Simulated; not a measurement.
# AlSiH3 (triplet): wB97M-V, B2PLYP over a scan of the distance Al1–H4 along a hydrogen transfer, cc-pVDZ

Aim: run AlSiH3 (triplet) with these functionals over a scan of the distance Al1–H4 along a hydrogen transfer, and hold them against the top wave-function level at the same points.

Method: cc-pVDZ, all electrons in the functionals, frozen cores in the correlation of double hybrids and RPA; program: unnamed code, Gaussian basis.

Plan: wB97M-V, B2PLYP, at 1.475 Å; 1.586 Å; 1.706 Å; 1.827 Å; 1.948 Å; 2.068 Å; 2.189 Å; 2.309 Å; 2.430 Å.

16 further runs of the same task are left out: 7 for a known fault of the program, 2 for a mislabelled method, 6 that didn't finish, 1 set aside as unsound or not needed.

## Step 1: The geometry

The geometry derives from fragments relaxed apart (PBE0/def2-TZVP) and kept rigid, so it is no stationary point. A hydrogen atom is moved between rigid fragments.

5 atoms, charge 0, spin multiplicity 3.

Atoms are counted from 1 here; the program's logs count them from 0.

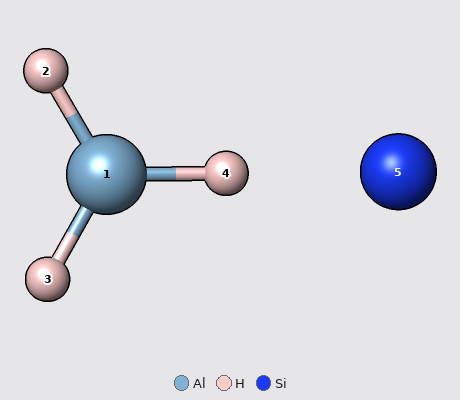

The structure; aluminium light blue, hydrogen pink, silicon blue; atoms are numbered from 1 in the order of the file.

No dispersion term is added; wB97M-V holds VV10 nonlocal correlation.

The geometry shown and the zero of energy belong to the point 1.586 Å. The yardstick, UCCSDT(Q), and other wave-function levels (R restricted, U unrestricted, valence and pair active spaces) come from earlier runs.

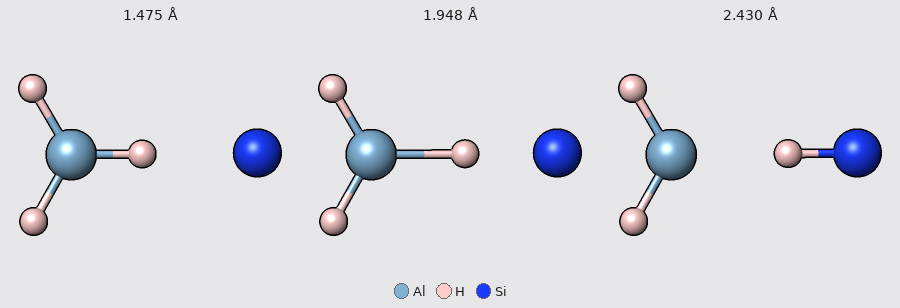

Three points of the scan; sticks are drawn by distance.

## Step 2: wB97M-V, 1.475 Å

in.yaml reads:

```yaml
crystal:
  periodic: [false, false, false]
  atoms:
    - {symbol: Al, position_ang: [-1.869126, 0.000000, 0.000000]}
    - {symbol: H, position_ang: [-2.662050, 1.373384, 0.000000]}
    - {symbol: H, position_ang: [-2.662050, -1.373384, 0.000000]}
    - {symbol: H, position_ang: [-0.394126, 0.000000, 0.000000]}
    - {symbol: Si, position_ang: [2.000874, 0.000000, 0.000000]}
basis:
  gaussian: {orbitals: cc-pVDZ}
magnetization: {spin_polarized: true, initial_magnetization: 2}
hamiltonian: {xc: {name: wB97M-V}}
output: {forces: true, orbitals: {seedname: orbitals}}
```

Run with:

```console
$ dft run in.yaml --threads 1 --pin off --events-out ev --progress --plain --max-ram 2393MiB
```

The program printed, shortened:

```text
Functional definition: wB97M-V
  name "wB97M-V"
  cite "Mardirossian & Head-Gordon, J. Chem. Phys. 144, 214110 (2016) doi:10.1063/1.4952647"
  cite "Becke, J. Chem. Phys. 107, 8554 (1997) doi:10.1063/1.475007"
  cite "Vydrov & Van Voorhis, J. Chem. Phys. 133, 244103 (2010) doi:10.1063/1.3521275"
  # Of w^i u^j: cxij and so on, Table III.
[...]
  gx(w, u) = 1 - cx + cx01*u + cx10*w
  gss(w, u) = css00 + css04*u^4 + css10*w + css20*w^2 + css43*w^4*u^3
  gos(w, u) = cos00 + cos10*w + (cos20 + cos21*u)*w^2 + (cos60 + cos61*u)*w^6
[...]
      + integral(e_c_pw_mod_opposite_spin*gos(b97_w_opposite, b97_u_opposite)) + vv10(b, c)
493 factors; integrals over basis functions are off by at most 1.2e-3 eV
189 factors; integrals over basis functions are off by at most 1.7e-5 eV
[...]
mean field -14517.65141903 eV, -533.5138492316 hartree, gradient 2.0e-5 eV, S^2 2.001567; 2 other end points of the search recorded, 0 dependent functions left out
[...]
reference -14517.65146500 eV, -533.5138509213 hartree; 16, 14 occupied and 35, 37 virtual orbitals, 493 factors
Total energy: -14517.65146500 eV, -533.5138509213 hartree
Atom 0 at    -1.869126     0.000000     0.000000 Å, force    -2.047414    -0.000000    -0.000000 eV/Å
Atom 1 at    -2.662050     1.373384     0.000000 Å, force     0.091571    -0.021905    -0.000000 eV/Å
Atom 2 at    -2.662050    -1.373384     0.000000 Å, force     0.091571     0.021905     0.000000 eV/Å
Atom 3 at    -0.394126     0.000000     0.000000 Å, force     2.226526     0.000000     0.000000 eV/Å
Atom 4 at     2.000874     0.000000     0.000000 Å, force    -0.362254     0.000000    -0.000000 eV/Å
Dipole moment:    -0.221302     0.000000    -0.000000 e Å
```

Wall time 9.5 s (1 thread of Intel Xeon Platinum 8488C, shared host).

From the report: ⟨S²⟩ of the determinant 2.002 (pure triplet: 2.00).

## Step 3: wB97M-V, 1.586 Å

in.yaml reads:

```yaml
crystal:
  periodic: [false, false, false]
  atoms:
    - {symbol: Al, position_ang: [-1.871050, 0.000000, 0.000000]}
    - {symbol: H, position_ang: [-2.663973, 1.373384, 0.000000]}
    - {symbol: H, position_ang: [-2.663973, -1.373384, 0.000000]}
    - {symbol: H, position_ang: [-0.285202, 0.000000, 0.000000]}
    - {symbol: Si, position_ang: [1.998950, 0.000000, 0.000000]}
basis:
  gaussian: {orbitals: cc-pVDZ}
magnetization: {spin_polarized: true, initial_magnetization: 2}
hamiltonian: {xc: {name: wB97M-V}}
output: {forces: true, orbitals: {seedname: orbitals}}
```

The command is unchanged.

The program printed, shortened:

```text
Functional definition: wB97M-V
  name "wB97M-V"
  cite "Mardirossian & Head-Gordon, J. Chem. Phys. 144, 214110 (2016) doi:10.1063/1.4952647"
  cite "Becke, J. Chem. Phys. 107, 8554 (1997) doi:10.1063/1.475007"
  cite "Vydrov & Van Voorhis, J. Chem. Phys. 133, 244103 (2010) doi:10.1063/1.3521275"
  # Of w^i u^j: cxij and so on, Table III.
[...]
  gx(w, u) = 1 - cx + cx01*u + cx10*w
  gss(w, u) = css00 + css04*u^4 + css10*w + css20*w^2 + css43*w^4*u^3
  gos(w, u) = cos00 + cos10*w + (cos20 + cos21*u)*w^2 + (cos60 + cos61*u)*w^6
[...]
      + integral(e_c_pw_mod_opposite_spin*gos(b97_w_opposite, b97_u_opposite)) + vv10(b, c)
493 factors; integrals over basis functions are off by at most 1.3e-3 eV
189 factors; integrals over basis functions are off by at most 1.6e-5 eV
[...]
mean field -14517.79609445 eV, -533.5191659555 hartree, gradient 1.2e-5 eV, S^2 2.001923; 2 other end points of the search recorded, 0 dependent functions left out
[...]
reference -14517.79614040 eV, -533.5191676442 hartree; 16, 14 occupied and 35, 37 virtual orbitals, 493 factors
Total energy: -14517.79614040 eV, -533.5191676442 hartree
Atom 0 at    -1.871050     0.000000     0.000000 Å, force    -0.384890    -0.000000     0.000000 eV/Å
Atom 1 at    -2.663973     1.373384     0.000000 Å, force     0.143475    -0.029105    -0.000000 eV/Å
Atom 2 at    -2.663973    -1.373384     0.000000 Å, force     0.143475     0.029105     0.000000 eV/Å
Atom 3 at    -0.285202     0.000000     0.000000 Å, force     0.509203     0.000000    -0.000000 eV/Å
Atom 4 at     1.998950     0.000000     0.000000 Å, force    -0.411261     0.000000     0.000000 eV/Å
Dipole moment:    -0.330217     0.000000    -0.000000 e Å
```

Run time: 9 s. Hardware: 1 thread of Intel Xeon Platinum 8488C, shared host.

From the report: ⟨S²⟩ of the determinant 2.002 (pure triplet: 2.00).

## Step 4: wB97M-V, 1.706 Å

in.yaml reads:

```yaml
crystal:
  periodic: [false, false, false]
  atoms:
    - {symbol: Al, position_ang: [-1.873135, 0.000000, 0.000000]}
    - {symbol: H, position_ang: [-2.666058, 1.373384, 0.000000]}
    - {symbol: H, position_ang: [-2.666058, -1.373384, 0.000000]}
    - {symbol: H, position_ang: [-0.167135, 0.000000, 0.000000]}
    - {symbol: Si, position_ang: [1.996865, 0.000000, 0.000000]}
basis:
  gaussian: {orbitals: cc-pVDZ}
magnetization: {spin_polarized: true, initial_magnetization: 2}
hamiltonian: {xc: {name: wB97M-V}}
output: {forces: true, orbitals: {seedname: orbitals}}
```

The command is unchanged.

The program printed, shortened:

```text
Functional definition: wB97M-V
  name "wB97M-V"
  cite "Mardirossian & Head-Gordon, J. Chem. Phys. 144, 214110 (2016) doi:10.1063/1.4952647"
  cite "Becke, J. Chem. Phys. 107, 8554 (1997) doi:10.1063/1.475007"
  cite "Vydrov & Van Voorhis, J. Chem. Phys. 133, 244103 (2010) doi:10.1063/1.3521275"
  # Of w^i u^j: cxij and so on, Table III.
[...]
  gx(w, u) = 1 - cx + cx01*u + cx10*w
  gss(w, u) = css00 + css04*u^4 + css10*w + css20*w^2 + css43*w^4*u^3
  gos(w, u) = cos00 + cos10*w + (cos20 + cos21*u)*w^2 + (cos60 + cos61*u)*w^6
[...]
      + integral(e_c_pw_mod_opposite_spin*gos(b97_w_opposite, b97_u_opposite)) + vv10(b, c)
493 factors; integrals over basis functions are off by at most 1.6e-3 eV
189 factors; integrals over basis functions are off by at most 1.6e-5 eV
[...]
mean field -14517.78127892 eV, -533.5186214945 hartree, gradient 3.1e-5 eV, S^2 2.002490; 2 other end points of the search recorded, 0 dependent functions left out
[...]
reference -14517.78132482 eV, -533.5186231817 hartree; 16, 14 occupied and 35, 37 virtual orbitals, 493 factors
Total energy: -14517.78132482 eV, -533.5186231817 hartree
Atom 0 at    -1.873135     0.000000     0.000000 Å, force     0.711477    -0.000000    -0.000000 eV/Å
Atom 1 at    -2.666058     1.373384     0.000000 Å, force     0.201481    -0.033169    -0.000000 eV/Å
Atom 2 at    -2.666058    -1.373384     0.000000 Å, force     0.201481     0.033169     0.000000 eV/Å
Atom 3 at    -0.167135     0.000000     0.000000 Å, force    -0.659208    -0.000000    -0.000000 eV/Å
Atom 4 at     1.996865     0.000000     0.000000 Å, force    -0.455230     0.000000     0.000000 eV/Å
Dipole moment:    -0.463355    -0.000000     0.000000 e Å
```

It took 9.5 s on 1 thread of Intel Xeon Platinum 8488C, shared host.

From the report: ⟨S²⟩ of the determinant 2.002 (pure triplet: 2.00).

From 1.586 Å: +1.4 kJ/mol.

## Step 5: wB97M-V, 1.827 Å

in.yaml reads:

```yaml
crystal:
  periodic: [false, false, false]
  atoms:
    - {symbol: Al, position_ang: [-1.875234, 0.000000, 0.000000]}
    - {symbol: H, position_ang: [-2.668158, 1.373384, 0.000000]}
    - {symbol: H, position_ang: [-2.668158, -1.373384, 0.000000]}
    - {symbol: H, position_ang: [-0.048234, 0.000000, 0.000000]}
    - {symbol: Si, position_ang: [1.994766, 0.000000, 0.000000]}
basis:
  gaussian: {orbitals: cc-pVDZ}
magnetization: {spin_polarized: true, initial_magnetization: 2}
hamiltonian: {xc: {name: wB97M-V}}
output: {forces: true, orbitals: {seedname: orbitals}}
```

The command is unchanged.

The program printed, shortened:

```text
Functional definition: wB97M-V
  name "wB97M-V"
  cite "Mardirossian & Head-Gordon, J. Chem. Phys. 144, 214110 (2016) doi:10.1063/1.4952647"
  cite "Becke, J. Chem. Phys. 107, 8554 (1997) doi:10.1063/1.475007"
  cite "Vydrov & Van Voorhis, J. Chem. Phys. 133, 244103 (2010) doi:10.1063/1.3521275"
  # Of w^i u^j: cxij and so on, Table III.
[...]
  gx(w, u) = 1 - cx + cx01*u + cx10*w
  gss(w, u) = css00 + css04*u^4 + css10*w + css20*w^2 + css43*w^4*u^3
  gos(w, u) = cos00 + cos10*w + (cos20 + cos21*u)*w^2 + (cos60 + cos61*u)*w^6
[...]
      + integral(e_c_pw_mod_opposite_spin*gos(b97_w_opposite, b97_u_opposite)) + vv10(b, c)
494 factors; integrals over basis functions are off by at most 1.9e-3 eV
189 factors; integrals over basis functions are off by at most 1.6e-5 eV
[...]
mean field -14517.65510620 eV, -533.5139847329 hartree, gradient 7.2e-6 eV, S^2 2.003313; 2 other end points of the search recorded, 0 dependent functions left out
[...]
reference -14517.65515206 eV, -533.5139864180 hartree; 16, 14 occupied and 35, 37 virtual orbitals, 494 factors
Total energy: -14517.65515206 eV, -533.5139864180 hartree
Atom 0 at    -1.875234     0.000000     0.000000 Å, force     1.315828     0.000000     0.000000 eV/Å
Atom 1 at    -2.668158     1.373384     0.000000 Å, force     0.260103    -0.033156     0.000000 eV/Å
Atom 2 at    -2.668158    -1.373384     0.000000 Å, force     0.260103     0.033156     0.000000 eV/Å
Atom 3 at    -0.048234     0.000000     0.000000 Å, force    -1.365468    -0.000000    -0.000000 eV/Å
Atom 4 at     1.994766     0.000000     0.000000 Å, force    -0.470566    -0.000000    -0.000000 eV/Å
Dipole moment:    -0.609673     0.000000    -0.000000 e Å
```

Run time: 12 s. Hardware: 1 thread of Intel Xeon Platinum 8488C, shared host.

From the report: ⟨S²⟩ of the determinant 2.003 (pure triplet: 2.00).

From 1.586 Å: +13.6 kJ/mol.

## Step 6: wB97M-V, 1.948 Å

in.yaml reads:

```yaml
crystal:
  periodic: [false, false, false]
  atoms:
    - {symbol: Al, position_ang: [-1.877333, 0.000000, 0.000000]}
    - {symbol: H, position_ang: [-2.670257, 1.373384, 0.000000]}
    - {symbol: H, position_ang: [-2.670257, -1.373384, 0.000000]}
    - {symbol: H, position_ang: [0.070667, 0.000000, 0.000000]}
    - {symbol: Si, position_ang: [1.992667, 0.000000, 0.000000]}
basis:
  gaussian: {orbitals: cc-pVDZ}
magnetization: {spin_polarized: true, initial_magnetization: 2}
hamiltonian: {xc: {name: wB97M-V}}
output: {orbitals: {seedname: orbitals}}
```

Same command.

The program printed, shortened:

```text
Functional definition: wB97M-V
  name "wB97M-V"
  cite "Mardirossian & Head-Gordon, J. Chem. Phys. 144, 214110 (2016) doi:10.1063/1.4952647"
  cite "Becke, J. Chem. Phys. 107, 8554 (1997) doi:10.1063/1.475007"
  cite "Vydrov & Van Voorhis, J. Chem. Phys. 133, 244103 (2010) doi:10.1063/1.3521275"
  # Of w^i u^j: cxij and so on, Table III.
[...]
  gx(w, u) = 1 - cx + cx01*u + cx10*w
  gss(w, u) = css00 + css04*u^4 + css10*w + css20*w^2 + css43*w^4*u^3
  gos(w, u) = cos00 + cos10*w + (cos20 + cos21*u)*w^2 + (cos60 + cos61*u)*w^6
[...]
      + integral(e_c_pw_mod_opposite_spin*gos(b97_w_opposite, b97_u_opposite)) + vv10(b, c)
495 factors; integrals over basis functions are off by at most 1.9e-3 eV
189 factors; integrals over basis functions are off by at most 1.4e-5 eV
[...]
mean field -14517.46181302 eV, -533.5068813395 hartree, gradient 1.4e-5 eV, S^2 2.004530; 3 other end points of the search recorded, 0 dependent functions left out
reference -14517.46185880 eV, -533.5068830217 hartree; 16, 14 occupied and 35, 37 virtual orbitals, 495 factors
Total energy: -14517.46185880 eV, -533.5068830217 hartree
```

Wall time 9.5 s (1 thread of Intel Xeon Platinum 8488C, shared host).

From the report: ⟨S²⟩ of the determinant 2.005 (pure triplet: 2.00).

From 1.586 Å: +32.3 kJ/mol.

## Step 7: wB97M-V, 2.068 Å

in.yaml reads:

```yaml
crystal:
  periodic: [false, false, false]
  atoms:
    - {symbol: Al, position_ang: [-1.879416, 0.000000, 0.000000]}
    - {symbol: H, position_ang: [-2.672339, 1.373384, 0.000000]}
    - {symbol: H, position_ang: [-2.672339, -1.373384, 0.000000]}
    - {symbol: H, position_ang: [0.188584, 0.000000, 0.000000]}
    - {symbol: Si, position_ang: [1.990584, 0.000000, 0.000000]}
basis:
  gaussian: {orbitals: cc-pVDZ}
magnetization: {spin_polarized: true, initial_magnetization: 2}
hamiltonian: {xc: {name: wB97M-V}}
output: {forces: true, orbitals: {seedname: orbitals}}
```

The command is unchanged.

The program printed, shortened:

```text
Functional definition: wB97M-V
  name "wB97M-V"
  cite "Mardirossian & Head-Gordon, J. Chem. Phys. 144, 214110 (2016) doi:10.1063/1.4952647"
  cite "Becke, J. Chem. Phys. 107, 8554 (1997) doi:10.1063/1.475007"
  cite "Vydrov & Van Voorhis, J. Chem. Phys. 133, 244103 (2010) doi:10.1063/1.3521275"
  # Of w^i u^j: cxij and so on, Table III.
[...]
  gx(w, u) = 1 - cx + cx01*u + cx10*w
  gss(w, u) = css00 + css04*u^4 + css10*w + css20*w^2 + css43*w^4*u^3
  gos(w, u) = cos00 + cos10*w + (cos20 + cos21*u)*w^2 + (cos60 + cos61*u)*w^6
[...]
      + integral(e_c_pw_mod_opposite_spin*gos(b97_w_opposite, b97_u_opposite)) + vv10(b, c)
495 factors; integrals over basis functions are off by at most 1.9e-3 eV
189 factors; integrals over basis functions are off by at most 1.8e-5 eV
[...]
mean field -14517.22578393 eV, -533.4982074304 hartree, gradient 5.0e-6 eV, S^2 2.006462; 2 other end points of the search recorded, 0 dependent functions left out
[...]
reference -14517.22582959 eV, -533.4982091083 hartree; 16, 14 occupied and 35, 37 virtual orbitals, 495 factors
Total energy: -14517.22582959 eV, -533.4982091083 hartree
Atom 0 at    -1.879416     0.000000     0.000000 Å, force     1.636969    -0.000000    -0.000000 eV/Å
Atom 1 at    -2.672339     1.373384     0.000000 Å, force     0.371225    -0.020090     0.000000 eV/Å
Atom 2 at    -2.672339    -1.373384     0.000000 Å, force     0.371225     0.020090    -0.000000 eV/Å
Atom 3 at     0.188584     0.000000     0.000000 Å, force    -2.134498     0.000000     0.000000 eV/Å
Atom 4 at     1.990584     0.000000     0.000000 Å, force    -0.244921     0.000000     0.000000 eV/Å
Dipole moment:    -0.915173     0.000000     0.000000 e Å
```

It took 9 s on 1 thread of Intel Xeon Platinum 8488C, shared host.

From the report: ⟨S²⟩ of the determinant 2.006 (pure triplet: 2.00).

From 1.586 Å: +55.0 kJ/mol.

## Step 8: wB97M-V, 2.189 Å

in.yaml reads:

```yaml
crystal:
  periodic: [false, false, false]
  atoms:
    - {symbol: Al, position_ang: [-1.881515, 0.000000, 0.000000]}
    - {symbol: H, position_ang: [-2.674439, 1.373384, 0.000000]}
    - {symbol: H, position_ang: [-2.674439, -1.373384, 0.000000]}
    - {symbol: H, position_ang: [0.307485, 0.000000, 0.000000]}
    - {symbol: Si, position_ang: [1.988485, 0.000000, 0.000000]}
basis:
  gaussian: {orbitals: cc-pVDZ}
magnetization: {spin_polarized: true, initial_magnetization: 2}
hamiltonian: {xc: {name: wB97M-V}}
output: {orbitals: {seedname: orbitals}}
```

Same command.

The program printed, shortened:

```text
Functional definition: wB97M-V
  name "wB97M-V"
  cite "Mardirossian & Head-Gordon, J. Chem. Phys. 144, 214110 (2016) doi:10.1063/1.4952647"
  cite "Becke, J. Chem. Phys. 107, 8554 (1997) doi:10.1063/1.475007"
  cite "Vydrov & Van Voorhis, J. Chem. Phys. 133, 244103 (2010) doi:10.1063/1.3521275"
  # Of w^i u^j: cxij and so on, Table III.
[...]
  gx(w, u) = 1 - cx + cx01*u + cx10*w
  gss(w, u) = css00 + css04*u^4 + css10*w + css20*w^2 + css43*w^4*u^3
  gos(w, u) = cos00 + cos10*w + (cos20 + cos21*u)*w^2 + (cos60 + cos61*u)*w^6
[...]
      + integral(e_c_pw_mod_opposite_spin*gos(b97_w_opposite, b97_u_opposite)) + vv10(b, c)
495 factors; integrals over basis functions are off by at most 1.6e-3 eV
189 factors; integrals over basis functions are off by at most 1.6e-5 eV
[...]
mean field -14516.94289664 eV, -533.4878115144 hartree, gradient 1.8e-5 eV, S^2 2.009865; 4 other end points of the search recorded, 0 dependent functions left out
reference -14516.94294214 eV, -533.4878131861 hartree; 16, 14 occupied and 35, 37 virtual orbitals, 495 factors
Total energy: -14516.94294214 eV, -533.4878131861 hartree
```

Wall time 11 s (1 thread of Intel Xeon Platinum 8488C, shared host).

From the report: ⟨S²⟩ of the determinant 2.010 (pure triplet: 2.00).

From 1.586 Å: +82.3 kJ/mol.

## Step 9: wB97M-V, 2.309 Å

in.yaml reads:

```yaml
crystal:
  periodic: [false, false, false]
  atoms:
    - {symbol: Al, position_ang: [-1.883597, 0.000000, 0.000000]}
    - {symbol: H, position_ang: [-2.676521, 1.373384, 0.000000]}
    - {symbol: H, position_ang: [-2.676521, -1.373384, 0.000000]}
    - {symbol: H, position_ang: [0.425403, 0.000000, 0.000000]}
    - {symbol: Si, position_ang: [1.986403, 0.000000, 0.000000]}
basis:
  gaussian: {orbitals: cc-pVDZ}
magnetization: {spin_polarized: true, initial_magnetization: 2}
hamiltonian: {xc: {name: wB97M-V}}
output: {orbitals: {seedname: orbitals}}
```

Launched as before.

The program printed, shortened:

```text
Functional definition: wB97M-V
  name "wB97M-V"
  cite "Mardirossian & Head-Gordon, J. Chem. Phys. 144, 214110 (2016) doi:10.1063/1.4952647"
  cite "Becke, J. Chem. Phys. 107, 8554 (1997) doi:10.1063/1.475007"
  cite "Vydrov & Van Voorhis, J. Chem. Phys. 133, 244103 (2010) doi:10.1063/1.3521275"
  # Of w^i u^j: cxij and so on, Table III.
[...]
  gx(w, u) = 1 - cx + cx01*u + cx10*w
  gss(w, u) = css00 + css04*u^4 + css10*w + css20*w^2 + css43*w^4*u^3
  gos(w, u) = cos00 + cos10*w + (cos20 + cos21*u)*w^2 + (cos60 + cos61*u)*w^6
[...]
      + integral(e_c_pw_mod_opposite_spin*gos(b97_w_opposite, b97_u_opposite)) + vv10(b, c)
495 factors; integrals over basis functions are off by at most 1.3e-3 eV
189 factors; integrals over basis functions are off by at most 1.5e-5 eV
[...]
mean field -14516.72528336 eV, -533.4798143737 hartree, gradient 4.5e-7 eV, S^2 2.003668; 4 other end points of the search recorded, 0 dependent functions left out
reference -14516.72532957 eV, -533.4798160720 hartree; 16, 14 occupied and 35, 37 virtual orbitals, 495 factors
Total energy: -14516.72532957 eV, -533.4798160720 hartree
```

Run time: 31 s. Hardware: 1 thread of Intel Xeon Platinum 8488C, shared host.

From the report: ⟨S²⟩ of the determinant 2.004 (pure triplet: 2.00).

From 1.586 Å: +103.3 kJ/mol.

## Step 10: wB97M-V, 2.430 Å

in.yaml reads:

```yaml
crystal:
  periodic: [false, false, false]
  atoms:
    - {symbol: Al, position_ang: [-1.885697, 0.000000, 0.000000]}
    - {symbol: H, position_ang: [-2.678620, 1.373384, 0.000000]}
    - {symbol: H, position_ang: [-2.678620, -1.373384, 0.000000]}
    - {symbol: H, position_ang: [0.544303, 0.000000, 0.000000]}
    - {symbol: Si, position_ang: [1.984303, 0.000000, 0.000000]}
basis:
  gaussian: {orbitals: cc-pVDZ}
magnetization: {spin_polarized: true, initial_magnetization: 2}
hamiltonian: {xc: {name: wB97M-V}}
output: {orbitals: {seedname: orbitals}}
```

Same command.

The program printed, shortened:

```text
Functional definition: wB97M-V
  name "wB97M-V"
  cite "Mardirossian & Head-Gordon, J. Chem. Phys. 144, 214110 (2016) doi:10.1063/1.4952647"
  cite "Becke, J. Chem. Phys. 107, 8554 (1997) doi:10.1063/1.475007"
  cite "Vydrov & Van Voorhis, J. Chem. Phys. 133, 244103 (2010) doi:10.1063/1.3521275"
  # Of w^i u^j: cxij and so on, Table III.
[...]
  gx(w, u) = 1 - cx + cx01*u + cx10*w
  gss(w, u) = css00 + css04*u^4 + css10*w + css20*w^2 + css43*w^4*u^3
  gos(w, u) = cos00 + cos10*w + (cos20 + cos21*u)*w^2 + (cos60 + cos61*u)*w^6
[...]
      + integral(e_c_pw_mod_opposite_spin*gos(b97_w_opposite, b97_u_opposite)) + vv10(b, c)
495 factors; integrals over basis functions are off by at most 1.1e-3 eV
189 factors; integrals over basis functions are off by at most 1.8e-5 eV
[...]
mean field -14516.60127368 eV, -533.4752571019 hartree, gradient 9.5e-7 eV, S^2 2.002731; 7 other end points of the search recorded, 0 dependent functions left out
reference -14516.60131984 eV, -533.4752587983 hartree; 16, 14 occupied and 35, 37 virtual orbitals, 495 factors
Total energy: -14516.60131984 eV, -533.4752587983 hartree
```

Run time: 38 s. Hardware: 1 thread of Intel Xeon Platinum 8488C, shared host; peak memory 0.25 GiB.

From the report: ⟨S²⟩ of the determinant 2.003 (pure triplet: 2.00).

From 1.586 Å: +115.3 kJ/mol.

[end of part 1 of 2]
